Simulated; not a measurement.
# Ag(CO)(CN) (C₂AgNO): a spread of methods and bases

How do the results and run time of Ag(CO)(CN) (C₂AgNO) respond when the settings are drawn wide?

Method: the settings change from run to run; program: unnamed code, Gaussian basis.

1 further run of the same task is left out (set aside as unsound or not needed).

### Step 1. The relaxed structure

An earlier PBE0-D4/def2-SVP relaxation fixed the geometry. Ag takes a core potential in def2 sets; no spin-orbit term is included.

5 atoms, charge 0, spin multiplicity 1.

Atoms are counted from 1 here; the program's logs count them from 0.

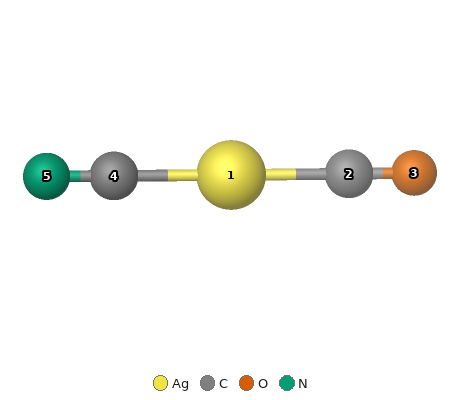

The geometry (silver yellow, carbon grey, oxygen orange, nitrogen teal); atoms are numbered from 1 in the order of the file.

### Step 2. PBEsol/def2-TZVPP

Options: D4 dispersion, the search for lower states set to light.

File in.yaml:

```yaml
crystal:
  periodic: [false, false, false]
  atoms:
    - {symbol: Ag, position_ang: [-0.001316, 0.003274, 0.003148]}
    - {symbol: C, position_ang: [0.111104, 0.037104, 2.035750]}
    - {symbol: O, position_ang: [0.174326, 0.053333, 3.158357]}
    - {symbol: C, position_ang: [-0.110815, -0.035265, -2.017578]}
    - {symbol: N, position_ang: [-0.173300, -0.058447, -3.179677]}
basis:
  gaussian: {orbitals: def2-TZVPP}
hamiltonian: {xc: {name: PBEsol}, dispersion: d4}
scf: {lower_state_search: light}
output: {forces: true}
```

Command:

```console
> dft run in.yaml --threads 2 --pin off --events-out ev --progress --plain --max-ram 4352MiB
```

Log:

```text
Functional definition: PBEsol
  name "PBEsol"
  cite "Perdew et al., Phys. Rev. Lett. 100, 136406 (2008) doi:10.1103/PhysRevLett.100.136406"
  cite "Perdew, Burke & Ernzerhof, Phys. Rev. Lett. 77, 3865 (1996) doi:10.1103/PhysRevLett.77.3865"
  parent pbesol
  exchange = pbesol_x
  correlation = pbesol_c
1010 factors; their error is unknown
mean field evaluation 1: about -9572.2727 eV, gradient 6.3e1 eV
mean field evaluation 2: about -9363.6697 eV, gradient 2.1e2 eV
mean field evaluation 4: about -9578.6691 eV, gradient 3.6e1 eV
mean field evaluation 8: about -9580.8224 eV, gradient 1.3e0 eV
mean field evaluation 16: about -9580.8212 eV, gradient 5.0e-4 eV
mean field -9580.82117154 eV, -352.0886839401 hartree, gradient 6.2e-5 eV, S^2 0.000000; 0 other end points of the search recorded, 0 dependent functions left out
the calculation of the forces begins
reference -9580.82121380 eV, -352.0886854935 hartree; 23, 23 occupied and 157, 157 virtual orbitals, 1010 factors
Total energy: -9580.85789155 eV, -352.0900333757 hartree
Atom 0 at    -0.001316     0.003274     0.003148 Å, force     0.015419     0.001657     0.257069 eV/Å
Atom 1 at     0.111104     0.037104     2.035750 Å, force    -0.100924    -0.028265    -1.809352 eV/Å
Atom 2 at     0.174326     0.053333     3.158357 Å, force     0.057638     0.015878     1.031384 eV/Å
Atom 3 at    -0.110815    -0.035265    -2.017578 Å, force     0.050941     0.018662     0.945231 eV/Å
Atom 4 at    -0.173300    -0.058447    -3.179677 Å, force    -0.023074    -0.007932    -0.424331 eV/Å
Dipole moment:     0.084776     0.029586     1.562714 e Å
```

It took 1.1 s on 2 threads of AMD EPYC 9R45, shared host.

Largest force 1.812 eV/Å, dipole 7.52 D.

### Step 3. RPBE/def2-SVPD

Edit in.yaml of step 2 so:

```diff
@@ -9,5 +9,3 @@
 basis:
-  gaussian: {orbitals: def2-TZVPP}
-hamiltonian: {xc: {name: PBEsol}, dispersion: d4}
-scf: {lower_state_search: light}
-output: {forces: true}
+  gaussian: {orbitals: def2-SVPD}
+hamiltonian: {xc: {name: RPBE}}
```

The command is unchanged.

Log:

```text
Functional definition: RPBE
  name "RPBE"
  cite "Hammer, Hansen & Nørskov, Phys. Rev. B 59, 7413 (1999) doi:10.1103/PhysRevB.59.7413"
  cite "Perdew, Burke & Ernzerhof, Phys. Rev. Lett. 77, 3865 (1996) doi:10.1103/PhysRevLett.77.3865"
  parameter kappa = 0.804
  parameter beta = 0.06672455060314922
  exchange = rpbe_x(kappa = kappa, mu = beta*pi^2/3)
  correlation = pbe_c(beta = beta)
978 factors; their error is unknown
mean field evaluation 1: about -9600.3290 eV, gradient 5.5e1 eV
mean field evaluation 2: about -9412.1875 eV, gradient 2.0e2 eV
mean field evaluation 4: about -9605.5814 eV, gradient 3.3e1 eV
mean field evaluation 8: about -9607.5735 eV, gradient 1.4e0 eV
mean field evaluation 16: about -9607.5327 eV, gradient 1.4e-4 eV
mean field -9607.53266420 eV, -353.0703131897 hartree, gradient 2.9e-5 eV, S^2 0.000000; 0 other end points of the search recorded, 0 dependent functions left out
reference -9607.53271797 eV, -353.0703151657 hartree; 23, 23 occupied and 94, 94 virtual orbitals, 978 factors
Total energy: -9607.53271797 eV, -353.0703151657 hartree
```

Wall time 0.75 s (2 threads of AMD EPYC 9R45, shared host).

### Step 4. B2GP-PLYP/def2-mTZVPP

Set apart from the defaults: atoms shaken by 0.03 Å, the search for lower states set to light.

File in.yaml:

```yaml
crystal:
  periodic: [false, false, false]
  atoms:
    - {symbol: Ag, position_ang: [-0.032094, 0.022267, 0.017758]}
    - {symbol: C, position_ang: [0.136043, 0.005822, 2.047586]}
    - {symbol: O, position_ang: [0.187535, 0.060866, 3.214669]}
    - {symbol: C, position_ang: [-0.147696, -0.064155, -2.023267]}
    - {symbol: N, position_ang: [-0.144270, -0.074907, -3.180581]}
basis:
  gaussian: {orbitals: def2-mTZVPP}
hamiltonian: {xc: {name: B2GP-PLYP}}
scf: {lower_state_search: light}
```

Same command.

Log:

```text
Functional definition: B2GP-PLYP
  name "B2GP-PLYP"
  cite "Karton, Tarnopolsky, Lamère, Schatz & Martin, J. Phys. Chem. A 112, 12868 (2008) doi:10.1021/jp801805p"
  cite "Becke, Phys. Rev. A 38, 3098 (1988) doi:10.1103/PhysRevA.38.3098"
  cite "Lee, Yang & Parr, Phys. Rev. B 37, 785 (1988) doi:10.1103/PhysRevB.37.785"
  parameter a = 0.65
  parameter c = 0.36
  exchange = (1 - a)*b88_x + a*exact_x
  correlation = (1 - c)*lyp_c + c*(mp2_os + mp2_ss)
1165 factors; integrals over basis functions are off by at most 1.3e-3 eV
mean field evaluation 1: about -9583.1712 eV, gradient 5.2e1 eV
mean field evaluation 2: about -9583.3103 eV, gradient 5.2e1 eV
mean field evaluation 4: about -9588.5674 eV, gradient 8.0e0 eV
mean field evaluation 8: about -9588.7005 eV, gradient 9.8e-1 eV
mean field evaluation 16: about -9588.7024 eV, gradient 3.4e-4 eV
mean field -9588.70241403 eV, -352.3783142596 hartree, gradient 1.7e-6 eV, S^2 0.000000; 0 other end points of the search recorded, 0 dependent functions left out
4 core orbitals not correlated: weight in the atoms' cores, before any rotation towards them, 1.000 or more for the frozen orbitals, at most 0.000 for the correlated occupied ones
reference -9588.70252629 eV, -352.3783183853 hartree; 19, 19 occupied and 96, 96 virtual orbitals, 1165 factors
second order -27.54947245 eV of doubles, -0.00000000 eV of singles
Total energy: -9598.62033638 eV, -352.7427911833 hartree
```

Run time: 1.7 s. Hardware: 2 threads of AMD EPYC 9R45, shared host.

### Step 5. B3LYP/def2-SVPD

Options: atoms shaken by 0.08 Å, a grid of angular degree 23, a point charge of -1.00 e beside it, D3(BJ) with three-body dispersion.

File in.yaml:

```yaml
crystal:
  periodic: [false, false, false]
  atoms:
    - {symbol: Ag, position_ang: [0.061348, -0.069170, -0.036193]}
    - {symbol: C, position_ang: [0.019946, 0.031941, 1.891442]}
    - {symbol: O, position_ang: [0.098327, 0.170547, 3.133313]}
    - {symbol: C, position_ang: [-0.028204, 0.000752, -2.070975]}
    - {symbol: N, position_ang: [-0.072734, 0.064395, -3.306841]}
basis:
  gaussian: {orbitals: def2-SVPD, final_grid: {core_spheres: 8, valence_spheres: 7, degree: 23}, point_charges: [{charge: -1.00, position_ang: [3.262, 0.466, -0.667]}]}
hamiltonian: {xc: {name: B3LYP}, dispersion: d3bjatm}
output: {forces: true}
```

Launched as before.

Log:

```text
Functional definition: B3LYP
  name "B3LYP"
  cite "Stephens, Devlin, Chabalowski & Frisch, J. Phys. Chem. 98, 11623 (1994) doi:10.1021/j100096a001"
  cite "Becke, Phys. Rev. A 38, 3098 (1988) doi:10.1103/PhysRevA.38.3098"
  cite "Lee, Yang & Parr, Phys. Rev. B 37, 785 (1988) doi:10.1103/PhysRevB.37.785"
  cite "Vosko, Wilk & Nusair, Can. J. Phys. 58, 1200 (1980) doi:10.1139/p80-159"
  parameter a0 = 0.2
  parameter ax = 0.72
  parameter ac = 0.81
  exchange = (1 - a0 - ax)*slater_x + ax*b88_x + a0*exact_x
  correlation = (1 - ac)*vwn_rpa_c + ac*lyp_c
1043 factors; their error is unknown
mean field evaluation 1: about -9598.4165 eV, gradient 6.0e1 eV
mean field evaluation 2: about -9458.0267 eV, gradient 1.9e2 eV
mean field evaluation 4: about -9604.6169 eV, gradient 2.8e1 eV
mean field evaluation 8: about -9606.1293 eV, gradient 6.9e-1 eV
mean field evaluation 16: about -9606.1933 eV, gradient 1.2e-4 eV
mean field -9606.19332470 eV, -353.0210933709 hartree, gradient 2.0e-5 eV, S^2 0.000000; 0 other end points of the search recorded, 0 dependent functions left out
the calculation of the forces begins
reference -9606.19360147 eV, -353.0211035422 hartree; 23, 23 occupied and 94, 94 virtual orbitals, 1043 factors
Total energy: -9606.39385704 eV, -353.0284627987 hartree
Atom 0 at     0.061348    -0.069170    -0.036193 Å, force     0.781834     0.170145    -0.948696 eV/Å
Atom 1 at     0.019946     0.031941     1.891442 Å, force     0.769529     1.100310    10.501010 eV/Å
Atom 2 at     0.098327     0.170547     3.133313 Å, force    -0.698044    -1.089391    -9.632173 eV/Å
Atom 3 at    -0.028204     0.000752    -2.070975 Å, force    -0.460439     0.305600    -7.221824 eV/Å
Atom 4 at    -0.072734     0.064395    -3.306841 Å, force     0.122833    -0.386700     6.925452 eV/Å
Dipole moment:     0.415578    -0.017983     1.380396 e Å
```

It took 0.85 s on 2 threads of AMD EPYC 9R45, shared host.

Largest force 10.587 eV/Å, dipole 6.92 D.

### Step 6. The runs in one table

```csv
level,charge,multiplicity,geometry,functions,energy (eV),time
PBEsol/def2-TZVPP,0,1,relaxed,180,-9580.858,1.1 s
RPBE/def2-SVPD,0,1,relaxed,117,-9607.533,0.75 s
B2GP-PLYP/def2-mTZVPP,0,1,shaken,119,-9598.620,1.7 s
B3LYP/def2-SVPD,0,1,"shaken, point charge",117,-9606.394,0.85 s
```

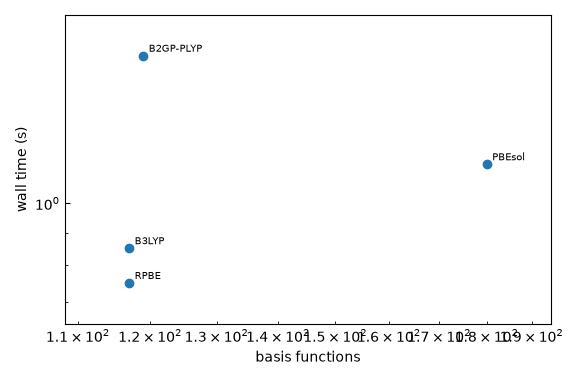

Wall time against the number of basis functions (shared host).

### Step 7. What came out

| quantity | value |
| --- | --- |
| runs | 4 |
| quickest | RPBE/def2-SVPD, 0.75 s |
| slowest | B2GP-PLYP/def2-mTZVPP, 1.7 s |
| spread of total energies, same state and geometry | 26.7 eV |

B2GP-PLYP/def2-mTZVPP took 2 times as long as RPBE/def2-SVPD. The jobs differ in tasks and options as well as level. Total energies at one charge and spin differ by 27 eV between levels, so only differences within one level mean anything. At the PBE0-D4/def2-SVP geometry and in the same state, runs without warnings or point charges leave forces up to 1.81 eV/Å (PBEsol/def2-TZVPP).
